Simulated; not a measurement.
**Ca_Al (+1) in a 80-atom cell of Al2O3 (R-3c)**

One charge state (+1) of a substitutional impurity in Al2O3 (R-3c), run in a cell of 80 host atoms with 1 Al taken out and 1 Ca put in.

Program: an electronic-structure code. Level of theory: plane-wave PAW DFT, PBEsol; relaxation and single points of a defect supercell at fixed charge in a uniform background. Results are calculated unless marked as measured.

## Step 1: The starting structure

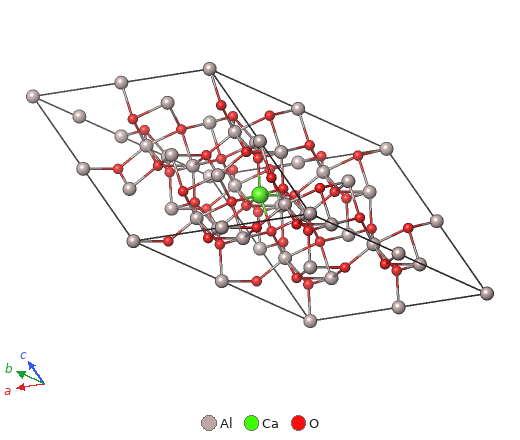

Start, viewed from a free direction; aluminium light grey, calcium green, oxygen red. Bonds to atoms that aren't drawn are left out. Some periodic images of atoms are drawn too.

The cell holds 80 atoms: 31 Al, 1 Ca and 48 O. Cell: a = 10.278 Å, b = 10.278 Å, c = 10.278 Å, α = 55.3°, β = 55.3°, γ = 55.3°. It derives from Al2O3 (space group R-3c). Nearest the centre at fractional (0.426, 0.426, 0.426): Ca2 at 0.00 Å, O49 at 1.86 Å, O20 at 1.86 Å, O26 at 1.86 Å, O47 at 1.97 Å, O25 at 1.97 Å, O18 at 1.97 Å, Al1 at 2.66 Å. The cell carries charge +1.

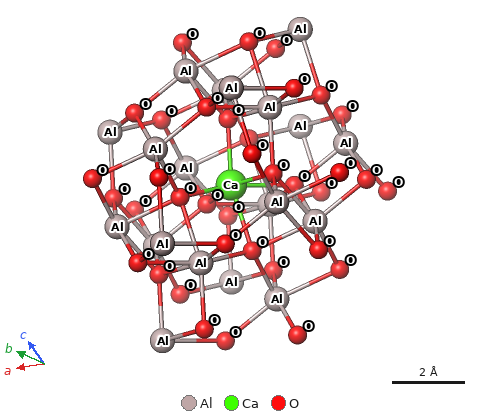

The atoms within 5 Å of the centre.

Structure file:

```xyz
80
Lattice="4.7733 2.7559 8.6752 -4.7733 2.7559 8.6752 0.0000 -5.5117 8.6752" Properties=species:S:1:pos:R:3 pbc="T T T"
Al    0.0000    0.0000    8.4317
Ca    0.0000    0.0000   11.0876
Al    0.0000    0.0000    1.9253
Al    0.0000    0.0000    4.5811
O     0.9268   -1.3779    5.4220
O     1.6567    0.1137    7.5908
O    -1.6567   -0.1137    5.4220
O     0.7299    1.4916    5.4220
O    -0.7299   -1.4916    7.5908
O    -0.9268    1.3779    7.5908
Al    0.0000   -2.7559   12.7694
Al    0.0000   -2.7559   15.4252
Al    0.0000   -2.7559    6.2629
Al    0.0000   -2.7559    8.9188
O     0.9268   -4.1338    9.7597
O     1.6567   -2.6422   11.9285
O    -1.6567   -2.8696    9.7597
O     0.7299   -1.2642    9.7597
O    -0.7299   -4.2475   11.9285
O    -0.9268   -1.3779   11.9285
Al   -2.3867    1.3779   12.7694
Al   -2.3867    1.3779   15.4252
Al   -2.3867    1.3779    6.2629
Al   -2.3867    1.3779    8.9188
O    -1.4598    0.0000    9.7597
O    -0.7299    1.4916   11.9285
O    -4.0434    1.2642    9.7597
O    -1.6567    2.8696    9.7597
O    -3.1166   -0.1137   11.9285
O    -3.3135    2.7559   11.9285
Al   -2.3867   -1.3779   17.1070
Al   -2.3867   -1.3779   19.7628
Al   -2.3867   -1.3779   10.6005
Al   -2.3867   -1.3779   13.2564
O    -1.4598   -2.7559   14.0973
O    -0.7299   -1.2642   16.2661
O    -4.0434   -1.4916   14.0973
O    -1.6567    0.1137   14.0973
O    -3.1166   -2.8696   16.2661
O    -3.3135    0.0000   16.2661
Al    2.3867    1.3779   12.7694
Al    2.3867    1.3779   15.4252
Al    2.3867    1.3779    6.2629
Al    2.3867    1.3779    8.9188
O     3.3135    0.0000    9.7597
O     4.0434    1.4916   11.9285
O     0.7299    1.2642    9.7597
O     3.1166    2.8696    9.7597
O     1.6567   -0.1137   11.9285
O     1.4598    2.7559   11.9285
Al    2.3867   -1.3779   17.1070
Al    2.3867   -1.3779   19.7628
Al    2.3867   -1.3779   10.6005
Al    2.3867   -1.3779   13.2564
O     3.3135   -2.7559   14.0973
O     4.0434   -1.2642   16.2661
O     0.7299   -1.4916   14.0973
O     3.1166    0.1137   14.0973
O     1.6567   -2.8696   16.2661
O     1.4598    0.0000   16.2661
Al    0.0000    2.7559   17.1070
Al    0.0000    2.7559   19.7628
Al    0.0000    2.7559   10.6005
Al    0.0000    2.7559   13.2564
O     0.9268    1.3779   14.0973
O     1.6567    2.8696   16.2661
O    -1.6567    2.6422   14.0973
O     0.7299    4.2475   14.0973
O    -0.7299    1.2642   16.2661
O    -0.9268    4.1338   16.2661
Al    0.0000    0.0000   21.4446
Al    0.0000    0.0000   24.1004
Al    0.0000    0.0000   14.9382
Al    0.0000    0.0000   17.5940
O     0.9268   -1.3779   18.4349
O     1.6567    0.1137   20.6037
O    -1.6567   -0.1137   18.4349
O     0.7299    1.4916   18.4349
O    -0.7299   -1.4916   20.6037
O    -0.9268    1.3779   20.6037
```

Known beforehand: the electronic dielectric constant, (3.29, 3.29, 3.26), and the static one, (9.66, 9.66, 11.75), from a response run on this crystal (DFPT, PBEsol) at that run's own cell.

The cell's shortest repeat is 9.5 Å.

## Step 2: Relaxing the atoms, PBEsol

Random displacements of about 0.05 Å break the site symmetry at the start, so that the relaxation can reach a distorted minimum if there is one. Forces are taken at one point at (¼, ¼, ¼). The cell holds 1 electron fewer than the neutral one, with a uniform background that keeps it neutral on the whole.

qp1.relax/input.yaml

```yaml
crystal:
  lattice:
    - [2.38665266, 1.37793456, 4.33762254]
    - [-2.38665266, 1.37793456, 4.33762254]
    - [0.0, -2.75586912, 4.33762254]
  atoms:
    - { symbol: Al, position: [0.6479532, 0.6479532, 0.6479532] }
    - { symbol: Al, position: [0.8520468, 0.8520468, 0.8520468] }
    - { symbol: Al, position: [0.1479532, 0.1479532, 0.1479532] }
    - { symbol: Al, position: [0.3520468, 0.3520468, 0.3520468] }
    - { symbol: O, position: [0.44416831, 0.05583169, 0.75] }
    - { symbol: O, position: [0.94416831, 0.25, 0.55583169] }
    - { symbol: O, position: [0.05583169, 0.75, 0.44416831] }
    - { symbol: O, position: [0.75, 0.44416831, 0.05583169] }
    - { symbol: O, position: [0.25, 0.55583169, 0.94416831] }
    - { symbol: O, position: [0.55583169, 0.94416831, 0.25] }
  supercell: [2, 2, 2]
  defects: [{ substitution: { at: 1, symbol: Ca } }]
total_charge: 1
basis:
  ecutwfc: 420
  xc_grid: 2
hamiltonian:
  xc: pbesol
  pseudopotentials: { kind: paw, paw: { folder: soft_1 }, xc_functional: pbe }
kpoints:
  mp_grid: { grid: [1, 1, 1], shift: [0.25, 0.25, 0.25] }
scf:
  occupations: { method: fixed }
  max_iter: 80
output:
  forces: true
  charged_corrections: { epsilon: [3.29, 3.29, 3.26], static_epsilon: [9.66, 9.66, 11.75] }
relax:
  f_tol: 0.02
  max_steps: 80
  random_displacement: { amplitude: 0.05, seed: 3658 }
checkpoint:
  write: "../qp1.relax.run"
  compress: false
  write_wavefunctions: true
  write_every: 100000
```

On the command line:

```sh
> dft run input.yaml --threads 4 --pin off --max-ram 7536MiB --backend cpu --events-out ev --progress --plain --runs-dir out
```

Numbers of over 12 decimals in the logs are rounded to 6 here.

Log:

```text
[... repeated set-up lines and file paths are left out, and long positions are rounded to six places ...]
Engine: dft, aarch64-unknown-linux-gnu
Pseudopotentials: kind: paw
Pseudopotential: Al, paw, valence charge 3, recommended cutoff 420 eV (normal), soft_1/Al.paw
Pseudopotential: Ca, paw, valence charge 10, recommended cutoff 420 eV (normal), soft_1/Ca.paw
Pseudopotential: O, paw, valence charge 6, recommended cutoff 420 eV (normal), soft_1/O.paw
Functional definition: PBEsol
  exchange = pbesol_x
  correlation = pbesol_c
Crystal: 80 atoms, lattice volume = 684.717 Å³
Basis set: ecut = 420 eV, 13355 PW (Γ), exchange–correlation on 144×144×144 points (8 copies of the dense FFT grid, shifted against one another)
Bands: 275, of which v1, the nominal top of the filled ones, is band 195 counted from 1 (194 counted from 0)
Symmetry: 1 space group operations
k-points: 1
Non-local potential: Al, projectors of the file, l = 0: 2, l = 1: 2, l = 2: 1
Non-local potential: Ca, projectors of the file, l = 0: 3, l = 1: 2, l = 2: 2
Non-local potential: O, projectors of the file, l = 0: 2, l = 1: 2, l = 2: 1
PAW form: soft (Blöchl's): semilocal exchange-correlation on the pseudo side does not see the compensation charge
PAW frozen core: Al, regenerated for the run's functional, and the local potential with it (the file was generated under x = pbe(κ = 0.804, μ = 0.219515), c = pbe(β = 0.066725))
PAW frozen core: Ca, regenerated for the run's functional, and the local potential with it (the file was generated under x = pbe(κ = 0.804, μ = 0.219515), c = pbe(β = 0.066725))
PAW frozen core: O, regenerated for the run's functional, and the local potential with it (the file was generated under x = pbe(κ = 0.804, μ = 0.219515), c = pbe(β = 0.066725))
PAW one-centre angular grid: Al, 110 points (default); XC on 64 Gauss nodes
PAW one-centre angular grid: Ca, 110 points (default); XC on 64 Gauss nodes
PAW one-centre angular grid: O, 110 points (default); XC on 64 Gauss nodes
Initial density: superposition of atomic densities (chi_scale 0.1, normalization cell, long waves kept (reshape's long-wave potential 0.32 eV rms))
Initial wavefunctions: pseudopotential atomic-orbital guess
Functional: x = pbesol(κ = 0.804, μ = 0.123457), c = pbesol(β = 0.046)
SCF iter   1: F=—  HF=-45137.141378 eV  |F-HF|=—  |Δ(HF+E_count)|=         —  Δρ=1.25e-1  dr2=1.37e2  ethr=3.10e-3  ⟨swp⟩=7.0  Hψ=1040  notcnv=0  defer=76
preconditioner: auto → Resta (q_TF=auto, 2.484 Å⁻¹)  ε∞=3.2  [insulator: Δε(μ)=0.126 eV  Ē_g=18.637 eV  n_scr=174 (ndim 8)  ℏωp=28.0 eV  f_vac=0.000  ε∞_Penn≈3.2]
SCF iter   2: F=—  HF=-45101.966263 eV  |F-HF|=—  |Δ(HF+E_count)|=    3.52e1  Δρ=5.22e-2  dr2=1.76e1  ethr=3.10e-3  ⟨swp⟩=4.0  Hψ=495  notcnv=0  defer=78
SCF iter   3: F=—  HF=-45098.444580 eV  |F-HF|=—  |Δ(HF+E_count)|=    3.52e0  Δρ=3.74e-2  dr2=8.02e0  ethr=3.10e-3  ⟨swp⟩=2.0  Hψ=435  notcnv=0  defer=78
SCF iter   4: F=—  HF=-45099.151754 eV  |F-HF|=—  |Δ(HF+E_count)|=   7.07e-1  Δρ=4.09e-2  dr2=1.17e1  ethr=2.06e-3  ⟨swp⟩=3.0  Hψ=396  notcnv=0  defer=78
SCF iter   5: F=—  HF=-45098.303110 eV  |F-HF|=—  |Δ(HF+E_count)|=   8.49e-1  Δρ=3.18e-2  dr2=7.53e0  ethr=2.06e-3  ⟨swp⟩=2.0  Hψ=285  notcnv=0  defer=78
SCF iter   6: F=—  HF=-45097.646728 eV  |F-HF|=—  |Δ(HF+E_count)|=   6.56e-1  Δρ=1.72e-2  dr2=3.07e0  ethr=1.93e-3  ⟨swp⟩=3.0  Hψ=202  notcnv=0  defer=78
SCF iter   7: F=—  HF=-45097.457622 eV  |F-HF|=—  |Δ(HF+E_count)|=   1.89e-1  Δρ=1.85e-2  dr2=2.79e0  ethr=7.86e-4  ⟨swp⟩=3.0  Hψ=204  notcnv=0  defer=78
SCF iter   8: F=—  HF=-45097.679466 eV  |F-HF|=—  |Δ(HF+E_count)|=   2.22e-1  Δρ=2.67e-2  dr2=5.62e0  ethr=7.15e-4  ⟨swp⟩=2.0  Hψ=285  notcnv=0  defer=78
SCF iter   9: F=—  HF=-45097.421146 eV  |F-HF|=—  |Δ(HF+E_count)|=   2.58e-1  Δρ=1.55e-2  dr2=1.81e0  ethr=7.15e-4  ⟨swp⟩=2.0  Hψ=200  notcnv=0  defer=78
[...]
SCF iter  73: F=—  HF=-45097.336475 eV  |F-HF|=—  |Δ(HF+E_count)|=   2.23e-5  Δρ=2.79e-3  dr2=5.58e-2  ethr=4.94e-7  ⟨swp⟩=1.0  Hψ=199  notcnv=0  defer=78
SCF iter  74: F=—  HF=-45097.336474 eV  |F-HF|=—  |Δ(HF+E_count)|=   9.55e-7  Δρ=2.57e-3  dr2=4.71e-2  ethr=4.94e-7  ⟨swp⟩=1.0  Hψ=199  notcnv=0  defer=78
SCF iter  75: F=—  HF=-45097.336530 eV  |F-HF|=—  |Δ(HF+E_count)|=   5.59e-5  Δρ=3.01e-3  dr2=6.44e-2  ethr=4.94e-7  ⟨swp⟩=1.0  Hψ=199  notcnv=0  defer=78
SCF iter  76: F=—  HF=-45097.342482 eV  |F-HF|=—  |Δ(HF+E_count)|=   5.95e-3  Δρ=8.37e-3  dr2=6.33e-1  ethr=4.94e-7  ⟨swp⟩=2.0  Hψ=200  notcnv=0  defer=78  recentre
SCF iter  77: F=—  HF=-45097.336762 eV  |F-HF|=—  |Δ(HF+E_count)|=   5.72e-3  Δρ=7.89e-3  dr2=5.47e-1  ethr=4.94e-7  ⟨swp⟩=1.0  Hψ=199  notcnv=0  defer=78
SCF iter  78: F=—  HF=-45097.336550 eV  |F-HF|=—  |Δ(HF+E_count)|=   2.12e-4  Δρ=2.66e-3  dr2=5.05e-2  ethr=4.94e-7  ⟨swp⟩=1.0  Hψ=478  notcnv=0
SCF iter  79: F=—  HF=-45097.336544 eV  |F-HF|=—  |Δ(HF+E_count)|=   6.37e-6  Δρ=2.26e-3  dr2=3.66e-2  ethr=4.94e-7  ⟨swp⟩=1.0  Hψ=478  notcnv=0
SCF iter  80: F=—  HF=-45097.336576 eV  |F-HF|=—  |Δ(HF+E_count)|=   3.26e-5  Δρ=1.67e-3  dr2=2.03e-2  ethr=4.94e-7  ⟨swp⟩=1.0  Hψ=478  notcnv=0
Error: did not converge after 80 iterations: dr2 = 2.03e-2 (threshold 1.00e-5), under the density mixer `msr1`, which `scf.mixing.algorithm: auto` chose by the deck's other keys (type `scf.mixing.algorithm: msr1` to keep it); [...]
```

Run time: 48 s. Hardware: 4 threads of Arm Neoverse V1, shared host; peak memory 1.2 GiB.

The column dr2 measures how far the density is from self-consistency, as an energy; F and HF (Harris–Foulkes) agree once it is small.

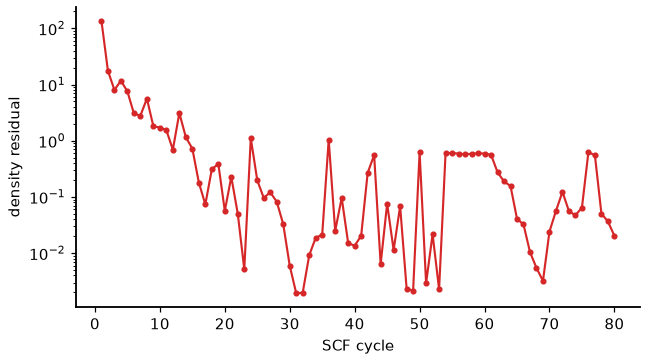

Residual by cycle in this run.

The run stopped without converging, so none of its numbers is a property of the system.

After 80 cycles the residual stands at 0.020, against 0.020 at cycle 41 and a least value of 0.0019. The cap of 80 cycles in the input ended the loop.

The program's message: “Error: did not converge after 80 iterations: dr2 = 2.03e-2 (threshold 1.00e-5), under the density mixer `msr1`, which `scf.mixing.algorithm: auto` chose by the deck's other keys (type `scf.mixing.algo …”

## Step 3: Relaxing the atoms

Random displacements of about 0.05 Å break the site symmetry at the start, so that the relaxation can reach a distorted minimum if there is one. Forces are taken at one point at (¼, ¼, ¼). The cell holds 1 electron fewer than the neutral one, with a uniform background that keeps it neutral on the whole.

Run again with a Fermi–Dirac width of 0.01 eV in place of fixed occupations.

qp1.relax_smeared/input.yaml, as its differences from qp1.relax/input.yaml of step 2:

```diff
@@ -28,3 +28,3 @@
 scf:
-  occupations: { method: fixed }
+  occupations: { method: fermi_dirac, width: 0.01 }
   max_iter: 80
@@ -38,3 +38,3 @@
 checkpoint:
-  write: "../qp1.relax.run"
+  write: "../qp1.relax_smeared.run"
   compress: false
```

Log:

```text
[...]
Crystal: 80 atoms, lattice volume = 684.717 Å³
Basis set: ecut = 420 eV, 13355 PW (Γ), exchange–correlation on 144×144×144 points (8 copies of the dense FFT grid, shifted against one another)
Bands: 275, of which v1, the nominal top of the filled ones, is band 195 counted from 1 (194 counted from 0)
Symmetry: 1 space group operations
k-points: 1
[...]
SCF iter   1: F=—  HF=-45137.138597 eV  |F-HF|=—  |Δ(HF+E_count)|=         —  Δρ=1.25e-1  dr2=1.37e2  ethr=3.10e-3  ⟨swp⟩=13.0  Hψ=1777  notcnv=0  defer=62
[...]
SCF iter  16: F=-45097.357617 eV  HF=-45097.357618 eV  |F-HF|=7.25e-7  |Δ(HF+E_count)|=   9.46e-7  Δρ=9.17e-6  dr2=8.12e-7  ethr=2.56e-9  ⟨swp⟩=2.0  Hψ=629  notcnv=0
SCF 1 converged in 16 iterations: F = -45097.357617 eV  dr2 = 8.12e-7
[...]
relax step   1: F+E_penalty+E_count = -45097.35761747 eV  Δ(F+E_penalty+E_count) = +0.000e0 eV  max|allowed force component| = 7.845e0 eV/Å  Δτ_max = 0.0000 Å  (16 SCF iters, dr2 threshold 1.00e-5 eV, accepted)
[... the SCF cycles and remarks between the steps are left out from here to the last step ...]
relax step   2: F+E_penalty+E_count = -45101.50841836 eV  Δ(F+E_penalty+E_count) = -4.151e0 eV  max|allowed force component| = 3.107e0 eV/Å  Δτ_max = 0.1679 Å  (9 SCF iters, dr2 threshold 1.00e-4 eV, accepted)
relax step   3: F+E_penalty+E_count = -45103.09925460 eV  Δ(F+E_penalty+E_count) = -1.591e0 eV  max|allowed force component| = 9.233e-1 eV/Å  Δτ_max = 0.2000 Å  (9 SCF iters, dr2 threshold 1.00e-4 eV, accepted)
relax step   4: F+E_penalty+E_count = -45103.24529397 eV  Δ(F+E_penalty+E_count) = -1.460e-1 eV  max|allowed force component| = 2.976e-1 eV/Å  Δτ_max = 0.0668 Å  (8 SCF iters, dr2 threshold 7.53e-5 eV, accepted)
relax step   5: F+E_penalty+E_count = -45103.26981531 eV  Δ(F+E_penalty+E_count) = -2.452e-2 eV  max|allowed force component| = 7.341e-2 eV/Å  Δτ_max = 0.0132 Å  (8 SCF iters, dr2 threshold 7.82e-6 eV, accepted)
relax step   6: F+E_penalty+E_count = -45103.27153969 eV  Δ(F+E_penalty+E_count) = -1.724e-3 eV  max|allowed force component| = 2.019e-2 eV/Å  Δτ_max = 0.0065 Å  (9 SCF iters, accepted)
SCF iter   1: F=—  HF=-45103.271234 eV  |F-HF|=—  |Δ(HF+E_count)|=         —  Δρ=3.02e-4  dr2=8.03e-4  ethr=1.78e-6  ⟨swp⟩=5.0  Hψ=576  notcnv=0  defer=74
[...]
SCF iter   7: F=-45103.271669 eV  HF=-45103.271669 eV  |F-HF|=2.67e-8  |Δ(HF+E_count)|=   1.60e-8  Δρ=1.62e-6  dr2=2.90e-8  ethr=2.56e-11  ⟨swp⟩=3.0  Hψ=668  notcnv=0
SCF 7 converged in 7 iterations: F = -45103.271669 eV  dr2 = 2.90e-8
relax step   7: F+E_penalty+E_count = -45103.27166902 eV  Δ(F+E_penalty+E_count) = -1.293e-4 eV  max|allowed force component| = 7.291e-3 eV/Å  Δτ_max = 0.0011 Å  (7 SCF iters, accepted)
NSCF: frozen V_eff on 1 k-points
the band table was solved once a step of the walk had ended and its energy, with any forces and stress, was formed, with the checks that follow a solve (1282 applications of the Hamiltonian). They found nothing against the state; [...]
SCF converged after 7 iterations
Free energy (F): -45103.271669 eV
[...]
Internal energy: -45103.255739 eV  (E = F + TS)
E sigma→0 (E₀):  -45103.263704 eV
Entropy (-TS):   -0.015930 eV (-0.199 meV/atom)
Fermi energy:    7.730478 eV
[...]
--- Forces (eV/Å), atoms counted from 1 ---
  atom   1  Al    -0.00071407     0.00017780    -0.00018548
  atom   2  Ca     0.00108893     0.00150118     0.00237010
  [... 15 atoms left out ...]
  atom  18  O      0.00035014     0.00058021     0.00039129
  [... 1 atom left out ...]
  atom  20  O      0.00061722     0.00176128     0.00229568
  [... 4 atoms left out ...]
  atom  25  O      0.00053956    -0.00019887     0.00039316
  atom  26  O      0.00121350    -0.00038347     0.00221255
  [... 20 atoms left out ...]
  atom  47  O     -0.00010391    -0.00035437     0.00096328
  [... 1 atom left out ...]
  atom  49  O     -0.00242208    -0.00107896     0.00220901
  [... 3 atoms left out ...]
  atom  53  Al    -0.00204773    -0.00120773    -0.00259381
  [... 9 atoms left out ...]
  atom  63  Al     0.00326692    -0.00227228    -0.00483490
  [... 17 atoms left out ...]
  max |Σ_I F_I| component: 9.06e-5 eV/Å
--- Charged-cell corrections in eV (Makov–Payne, q = +1.000 e, ε = [9.660, 9.660, 11.750]) ---
  F (periodic)     = -45103.271669  (uncorrected; the corrections below are reported, never added to it)
  E_corr1          = +0.228800  (monopole, q²α_M/2ε̄L, of the cell on which ε is isotropic)
  F Makov-Payne    = -45103.042869  (F + E_corr1; no measured alignment; for a localised charge, not one spread in a band: unchecked)
  no potential alignment in this run, which stands beside a crystal: run the host's input off dft write-host-input, and read the two finished runs by dft place-levels (neither reads a slab, a wire or a sheet, whose cell leaves a vacuum)
--- Band table (eV) ---
[...]
--- Relaxed structure (7 steps of the walk, 7 accepted, 0 SCFs on fresh bases) ---
  F+E_penalty+E_count = -45103.27166902 eV   max|allowed force component| = 7.291e-3 eV/Å
  atoms:
    - { symbol: Al, position: [0.325525, 0.325250, 0.325490] }
    - { symbol: Ca, position: [0.436085, 0.435849, 0.436129] }
    [... 15 atoms left out ...]
    - { symbol: O, position: [0.377961, 0.207719, 0.529220] }
    [... 1 atom left out ...]
    - { symbol: O, position: [0.244227, 0.475109, 0.660164] }
    [... 4 atoms left out ...]
    - { symbol: O, position: [0.207984, 0.528988, 0.377928] }
    - { symbol: O, position: [0.475377, 0.659877, 0.244255] }
    [... 20 atoms left out ...]
    - { symbol: O, position: [0.529252, 0.377698, 0.207958] }
    [... 1 atom left out ...]
    - { symbol: O, position: [0.660166, 0.243995, 0.475319] }
    [... 3 atoms left out ...]
    - { symbol: Al, position: [0.576468, 0.068126, 0.574651] }
    [... 9 atoms left out ...]
    - { symbol: Al, position: [0.574700, 0.576212, 0.068373] }
    [... 17 atoms left out ...]
```

Elapsed: 77 s, on 4 threads; peak memory 1.4 GiB; 4.8 min of CPU time.

The steps of the relaxation:

```tsv
step	energy less that of the first step (eV)	largest force component (eV/Å)
1	0.0000	7.8450
2	-4.1508	3.1070
3	-5.7416	0.9233
4	-5.8877	0.2976
5	-5.9122	0.0734
6	-5.9139	0.0202
7	-5.9141	0.0073
```

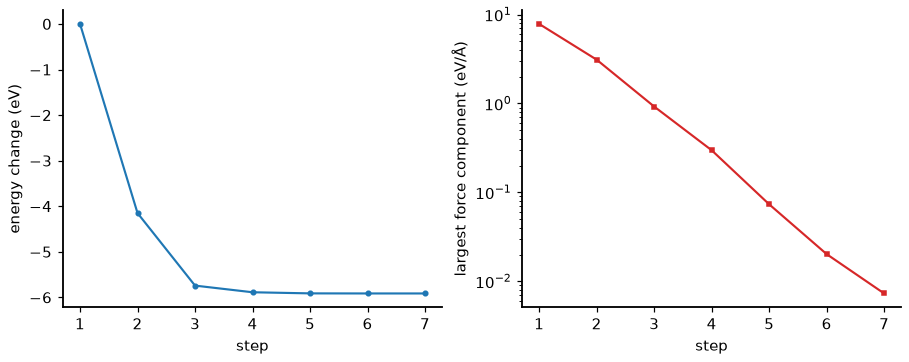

Energy and largest force along the relaxation.

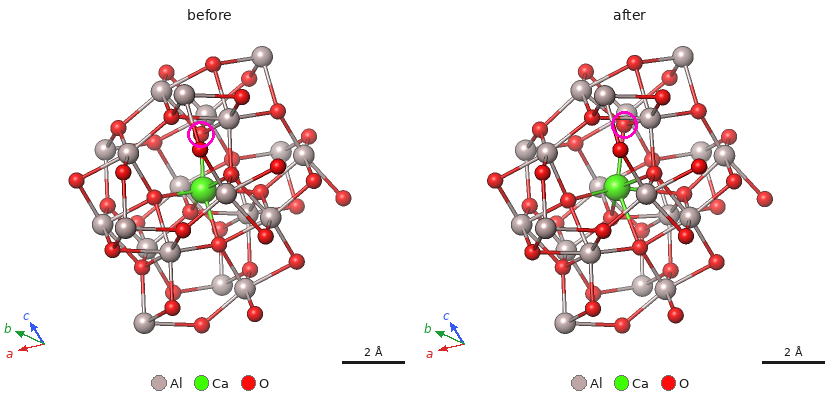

Before and after: the atoms that start within 5 Å of the centre. O20, which moves most, is ringed if it is among them.

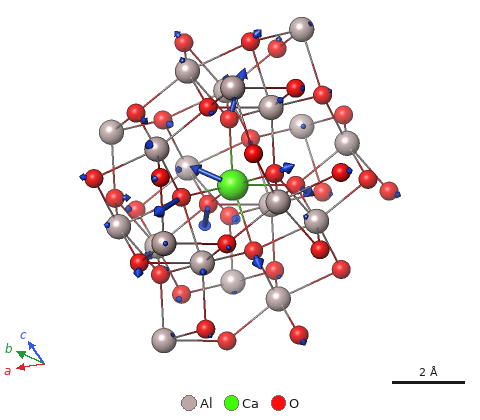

Displacements in the relaxation from the typed sites near the centre, exaggerated, the mean shift taken out; the longest in the cell stands for 0.33 Å.

The atoms that moved most (Å, from the sites as typed, ahead of the random displacement, the mean shift of all atoms taken out):

```tsv
atom	dx	dy	dz	length
O20	-0.177	-0.278	0.038	0.331
O49	0.328	-0.014	0.037	0.331
O26	-0.152	0.291	0.038	0.331
Ca2	0.000	0.000	0.259	0.259
O25	-0.074	-0.051	-0.089	0.127
O18	0.081	-0.038	-0.089	0.127
O47	-0.008	0.090	-0.089	0.127
O76	-0.065	-0.040	-0.033	0.083
```

The largest force component ends at 0.0073 eV/Å, within the tolerance of 0.02 eV/Å. The energy fell by 5.91 eV, counted from the randomly displaced start.

Neighbours of Ca2 at the end:

```tsv
atom	distance (Å)
O20	2.084
O26	2.084
O49	2.084
O18	2.272
O25	2.272
O47	2.272
Al1	2.878
Al33	2.900
Al53	2.900
Al63	2.900
```

(Continued in part 2 of 2.)

[Logs are printed without paths, hosts, clocks, repeated set-up lines and the standing remarks that a program may print on its own settings, such as how far it seeks lower states.]

[Hosts, paths, dates, database ids (printed as entryN), source tags and the programs' standing remarks are cut or masked in the printed files.]

[A defect's name tells the site on which it was built; relaxed atoms can leave that site.]

[For some hosts the program warned that the k-mesh of the response run may be too coarse for force constants and the static dielectric constant; such warnings are not shown here.]
